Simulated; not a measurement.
# Single-point calculation of Mg₂Sn

System: Mg₂Sn (Fm-3m, 3 atoms in the cell).
Method: DFT, PBE, plane waves, PAW, spin-polarised.

The structure derives from an entry of the Crystallography Open Database.

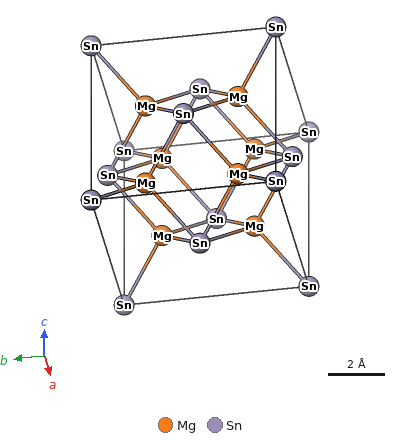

The structure as given in the input (ball-and-stick view of the cell 4 times as large as that of the calculation, set on its symmetry axes, seen at an oblique angle). An atom can appear more than once, as a periodic image.

## Input file
```yaml
crystal:
  lattice:
    - [0.0, 3.4080521656, 3.4080521656]
    - [3.4080521656, 0.0, 3.4080521656]
    - [3.4080521656, 3.4080521656, 0.0]
  atoms:
    - { symbol: Mg, position: [0.25, 0.25, 0.25], spin: 2.0 }
    - { symbol: Mg, position: [0.75, 0.75, 0.75], spin: 4.0 }
    - { symbol: Sn, position: [0.0, 0.0, 0.0], spin: -1.0 }
basis:
  ecutwfc: 420
  ecutrho_ratio: 4
kpoints:
  mp_grid: { grid: [10, 10, 10] }
hamiltonian:
  xc: pbe
scf:
  occupations: { method: gaussian, width: 0.05 }
output:
  forces: true
  stress: true
magnetization:
  spin_polarized: true
```

Run on 4 threads of Arm Neoverse V2, 24 GiB of memory available, shared host.

Launch command:
```bash
dft run input.yaml --threads 4 --pin off --max-ram 7168MiB --backend cpu --events-out ev --progress --plain --runs-dir out
```

## The program's output
```
Engine: dft, aarch64-unknown-linux-gnu
Pseudopotentials: kind: paw
Pseudopotential: Mg, paw, valence charge 10, recommended cutoff 420 eV (normal), Mg.paw
Pseudopotential: Sn, paw, valence charge 14, recommended cutoff 420 eV (normal), Sn.paw
Functional definition: PBE
  parameter kappa = 0.804
  parameter beta = 0.06672455060314922
  exchange = pbe_x(kappa = kappa, mu = beta*pi^2/3)
  correlation = pbe_c(beta = beta)
Crystal: 3 atoms, lattice volume = 79.168 Å³
Basis set: ecut = 420 eV, 1471 PW (Γ), exchange–correlation on 72×72×72 points (8 copies of the dense FFT grid, shifted against one another)
Bands: 25, of which v1, the nominal top of the filled ones, is band 17 counted from 1 (16 counted from 0)
Symmetry: 24 space group operations
Space group: F-43m (ITA 216), of the structure as read, at distance tolerance 4.3e-5 Å
Magnetic group: BNS 216.74 (UNI 1576), of the structure as read, at distance tolerance 4.3e-5 Å
k-points: 47 of 1000 (time reversal used)
Non-local potential: Mg, projectors of the file, l = 0: 3, l = 1: 2, l = 2: 1
Non-local potential: Sn, projectors of the file, l = 0: 2, l = 1: 2, l = 2: 2, l = 3: 2
PAW form: soft (Blöchl's): semilocal exchange-correlation on the pseudo side does not see the compensation charge
PAW one-centre angular grid: Mg, 110 points (default); XC on 64 Gauss nodes
PAW one-centre angular grid: Sn, 590 points (default); XC on 64 Gauss nodes
Initial density: superposition of atomic densities (chi_scale 0.1, normalization cell, long waves kept (reshape's long-wave potential 0.00 eV rms))
Starting moments: Σ|m| = 7 μB on 3 of 3 sites
Initial wavefunctions: pseudopotential atomic-orbital guess
Functional: x = pbe(κ = 0.804, μ = 0.2195149727645171), c = pbe(β = 0.06672455060314922)
iter 1 solved again at ethr=1.20e-3 eV; its pass at ethr=3.10e-3 eV (dr2=4.08e-1 eV) is discarded
SCF iter   1: F=—  HF=-9864.578850 eV  |F-HF|=—  |Δ(HF+E_count)|=         —  Δρ=2.44e-1 (↑2.34e-1 ↓2.44e-1)  dr2=4.08e-1  dr2_m=4.13e1  M=0.055 μB ∫|m|=0.400 μB  β_m=0.30  ethr=1.20e-3  ⟨swp⟩=1.0  Hψ=15723  notcnv=0
preconditioner: auto → none  [insulator: Δε(μ)=0.060 eV  Ē_g=8.728 eV  σ=0.050 eV  W_gap=0.60  n_scr=14 (ndim 8)  ℏωp=11.8 eV  f_vac=0.007  D(μ)=0.31/eV (n_scr^D=0)  ε∞_Penn≈2.8]
SCF iter   2: F=—  HF=-9868.511073 eV  |F-HF|=—  |Δ(HF+E_count)|=    3.93e0  Δρ=1.73e-1 (↑1.65e-1 ↓1.73e-1)  dr2=1.72e-1  dr2_m=2.07e1  M=0.045 μB ∫|m|=0.318 μB  β_m=0.30  ethr=1.20e-3  ⟨swp⟩=2.5  Hψ=4287  notcnv=0  defer=1
preconditioner: auto → Kerker (q_TF=auto, 2.370 Å⁻¹)  [metal: Δε(μ)=0.008 eV  Ē_g=8.696 eV  σ=0.050 eV  W_gap=0.09  n_scr=14 (ndim 8)  ℏωp=11.8 eV  f_vac=0.014  D(μ)=0.51/eV (n_scr^D=0)]
spin=Collinear: Kerker preconditioning applied to the charge; magnetization (m = ρ↑ − ρ↓) channel mixes plain (no charge-response kernel on spin).
SCF iter   3: F=—  HF=-9870.461411 eV  |F-HF|=—  |Δ(HF+E_count)|=    1.95e0  Δρ=1.20e-1 (↑1.19e-1 ↓1.20e-1)  dr2=8.31e-3  dr2_m=1.03e1  M=0.037 μB ∫|m|=0.250 μB  β_m=0.30  ethr=5.06e-4  ⟨swp⟩=2.1  Hψ=4311  notcnv=0
SCF iter   4: F=—  HF=-9871.421955 eV  |F-HF|=—  |Δ(HF+E_count)|=   9.61e-1  Δρ=8.45e-2 (↑8.44e-2 ↓8.45e-2)  dr2=1.01e-3  dr2_m=5.18e0  M=0.023 μB ∫|m|=0.196 μB  β_m=0.30  ethr=2.45e-5  ⟨swp⟩=2.0  Hψ=4836  notcnv=0  defer=56
SCF iter   5: F=—  HF=-9871.902551 eV  |F-HF|=—  |Δ(HF+E_count)|=   4.81e-1  Δρ=5.98e-2 (↑5.97e-2 ↓5.98e-2)  dr2=1.68e-4  dr2_m=2.59e0  M=0.013 μB ∫|m|=0.153 μB  β_m=0.30  ethr=2.98e-6  ⟨swp⟩=2.2  Hψ=4634  notcnv=0  defer=68
SCF iter   6: F=—  HF=-9872.144111 eV  |F-HF|=—  |Δ(HF+E_count)|=   2.42e-1  Δρ=4.23e-2 (↑4.23e-2 ↓4.23e-2)  dr2=3.06e-5  dr2_m=1.30e0  M=0.007 μB ∫|m|=0.119 μB  β_m=0.30  ethr=4.94e-7  ⟨swp⟩=3.0  Hψ=4815  notcnv=0  defer=70
SCF iter   7: F=—  HF=-9872.265963 eV  |F-HF|=—  |Δ(HF+E_count)|=   1.22e-1  Δρ=2.99e-2 (↑2.99e-2 ↓2.99e-2)  dr2=1.14e-5  dr2_m=6.50e-1  M=0.004 μB ∫|m|=0.094 μB  β_m=0.30  ethr=9.00e-8  ⟨swp⟩=3.0  Hψ=4910  notcnv=0  defer=70
Mixer restart at iter 7: flushing history
spin-set hold released at iteration 7 (site moments contracting): the magnetisation degrees of freedom join the quasi-Newton model from the next iteration; the mixer history was flushed
SCF iter   8: F=—  HF=-9872.327576 eV  |F-HF|=—  |Δ(HF+E_count)|=   6.16e-2  Δρ=2.12e-2 (↑2.12e-2 ↓2.12e-2)  dr2=7.86e-6  dr2_m=3.26e-1  M=0.003 μB ∫|m|=0.074 μB  β_m=0.65  ethr=3.35e-8  ⟨swp⟩=3.1  Hψ=4877  notcnv=0  defer=70
SCF iter   9: F=—  HF=-9872.391453 eV  |F-HF|=—  |Δ(HF+E_count)|=   6.39e-2  Δρ=2.60e-4 (↑2.52e-4 ↓2.60e-4)  dr2=8.89e-7  dr2_m=4.75e-5  M=-0.001 μB ∫|m|=0.016 μB  β_m=0.82  ethr=2.31e-8  ⟨swp⟩=4.0  Hψ=6448  notcnv=0  defer=71
SCF iter  10: F=—  HF=-9872.391667 eV  |F-HF|=—  |Δ(HF+E_count)|=   2.14e-4  Δρ=1.13e-4 (↑1.08e-4 ↓1.13e-4)  dr2=3.25e-7  dr2_m=8.83e-6  M=-0.001 μB ∫|m|=0.008 μB  β_m=0.91  ethr=2.62e-9  ⟨swp⟩=3.2  Hψ=4362  notcnv=0  defer=71
SCF iter  11: F=—  HF=-9872.391718 eV  |F-HF|=—  |Δ(HF+E_count)|=   5.12e-5  Δρ=2.42e-5 (↑2.33e-5 ↓2.42e-5)  dr2=5.32e-8  dr2_m=4.04e-7  M=-0.000 μB ∫|m|=0.002 μB  β_m=0.96  ethr=2.94e-10  ⟨swp⟩=3.0  Hψ=9428  notcnv=0
SCF iter  12: F=—  HF=-9872.391720 eV  |F-HF|=—  |Δ(HF+E_count)|=   2.45e-6  Δρ=1.51e-6 (↑1.51e-6 ↓1.31e-6)  dr2=9.13e-9  dr2_m=2.53e-10  M=-0.000 μB ∫|m|=0.000 μB  β_m=0.90  ethr=1.57e-10  ⟨swp⟩=5.2  Hψ=7143  notcnv=0
SCF iter  13: F=—  HF=-9872.391720 eV  |F-HF|=—  |Δ(HF+E_count)|=   3.03e-9  Δρ=8.15e-7 (↑8.15e-7 ↓6.04e-7)  dr2=3.89e-9  dr2_m=4.76e-11  M=-0.000 μB ∫|m|=0.000 μB  β_m=0.95  ethr=2.68e-11  ⟨swp⟩=3.0  Hψ=5514  notcnv=0
SCF iter  14: F=-9872.391720 eV  HF=-9872.391720 eV  |F-HF|=4.67e-10  |Δ(HF+E_count)|=   3.33e-9  Δρ=2.83e-7 (↑2.83e-7 ↓2.81e-7)  dr2=6.52e-10  dr2_m=4.33e-12  M=0.000 μB ∫|m|=0.000 μB  ethr=1.14e-11  ⟨swp⟩=3.0  Hψ=4595  notcnv=0
SCF 1 converged in 14 iterations: F = -9872.391720 eV  dr2 = 6.52e-10
  greatest PAW one-centre occupation: 1.000 electrons in one spin orbital (limit 2), on the Mg atom at site 0 (counted from 0), in its partial waves of l = 0
```

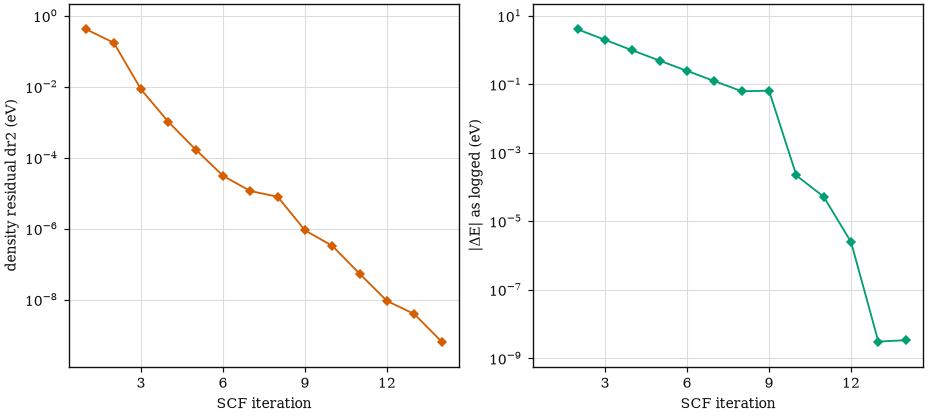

Convergence of the self-consistent field: density residual dr2 and size of the energy change against the SCF iteration. The residual falls at every step.

```
WARN: the starting moments were not kept: the SCF closed with an absolute magnetisation of 3.8e-6 μB, where they sum to 7 μB in size (3 sites). That is at most 0.1 of that sum. Measured as dr2_m measures the in/out step, that magnetisation stands 7.3e-13 eV from none, at or under the dr2_threshold of 1.0e-7 eV: it is no larger than a step whose dr2_m would equal this threshold. The system may hold no moment; this SCF shows only that its start led to no more than that. To try another start: raise the starting moments (crystal.atoms[].spin, magnetization.per_species, magnetization.initial_magnetization, or on a non-collinear deck that types none of these the spinor_matrix: blocks that start its atoms; where the total moment is fixed, keep their sum and leave initial_magnetization as it is; typed ones take the place of any that the run laid by itself, positive ones on a crystal's lanthanoids without a Hubbard term where scf.initial_density.shell_occupations: [] is typed) or, if the notice of its spin-set hold's release reads "site moments contracting" or "site moments show no strong build", lengthen the hold (scf.mixing.spin_hold: { on: { confirm: 4 } }). Each may lead to a state that holds a moment. A second SCF, from the converged charge density, with the starting moments and any scf.initial_density.shell_occupations laid on it anew, would have followed, and was not run: the deck does not ask for one (magnetization.retry_lost_moments is false, the default). To let it run, set magnetization.retry_lost_moments: true and run the deck again, where that key's refused combinations let it; where memory then withholds it, that run's warning says so.
SCF converged after 14 iterations
Magnetization: 0.0000 μB (17.0000 up, 17.0000 down)
Absolute magnetization: 0.0000 μB (∫|ρ↑−ρ↓|, with the PAW one-centre terms)
Spin contamination: 0.0000 ħ² per cell (⟨S²⟩ above its minimum at these occupations)
Per-site moments (μB) at R_I (Å): [(-5.953981079540307e-9, 1.2174771480432702), (-6.629178750204406e-7, 1.2174771480432702), (1.0832423055868296e-6, 1.2174771480432702)]
Free energy (F): -9872.391720 eV
Harris-Foulkes:  -9872.391720 eV  (|F-HF|=4.67e-10)
Internal energy: -9872.391181 eV  (E = F + TS)
E sigma→0 (E₀):  -9872.391450 eV
Entropy (-TS):   -0.000540 eV (-0.180 meV/atom)
Fermi energy:    6.738688 eV
--- Per-component energies (eV) ---
  E_band       = -834.956769
  E_kinetic    = 338.396303
  E_local      = -4421.976318  (includes V_loc(G=0)·N_el)
  E_nonlocal   = 159.054888
  E_hartree    = 1837.750199
  E_xc         = -439.423783
  E_vxc        = -169.721214  (∫ρ·V_xc dr)
  E_paw        = -4723.794247  (= ΣΔE_a)
  E_vpaw       = -416.209916  (= ΣTr[D̂ρ^β])
  E_aug_tail   = -0.000003  (compensation charges beyond the density's cutoff)
  E_ewald      = -2622.398219
  E_smearing   = -0.000540  (= −TS)
  E_closure    = 0.000000  (closes the sum)
  Σ components = -9872.391720   (vs F -9872.391720, Δ=0.00e0)
--- Forces (eV/Å), atoms counted from 1 ---
  atom   1  Mg    -0.00000000     0.00000000     0.00000000
  atom   2  Mg     0.00000000    -0.00000000    -0.00000000
  atom   3  Sn    -0.00000000    -0.00000000    -0.00000000
  max |Σ_I F_I| component: 2.31e-17 eV/Å
--- Stress (GPa, compression-positive) ---
       -0.000594      -0.000000      -0.000000
       -0.000000      -0.000594       0.000000
       -0.000000       0.000000      -0.000594
  P = ⅓ Tr σ = -0.0006 GPa (-0.006 kbar)
```

## Key numbers

| quantity | value |
| --- | --- |
| outcome | converged |
| space group (tolerance 0.01 Å) | Fm-3m (225) |
| electrons treated | 34 |
| free energy | −9872.3917 eV |
| Fermi energy | 6.739 eV |
| net moment of the cell | 0.00 μB |
| integrated absolute moment | 0.00 μB |
| pressure | 0.00 GPa |
| largest force (length of the vector) | under 0.001 eV/Å |
| wall time | 7.2 s (CPU time 27 s) |
| peak memory | 0.5 GiB |

Settings chosen away from the usual ones: magnetization = {"spin_polarized": true}. The program warns: some starting moments were not kept.
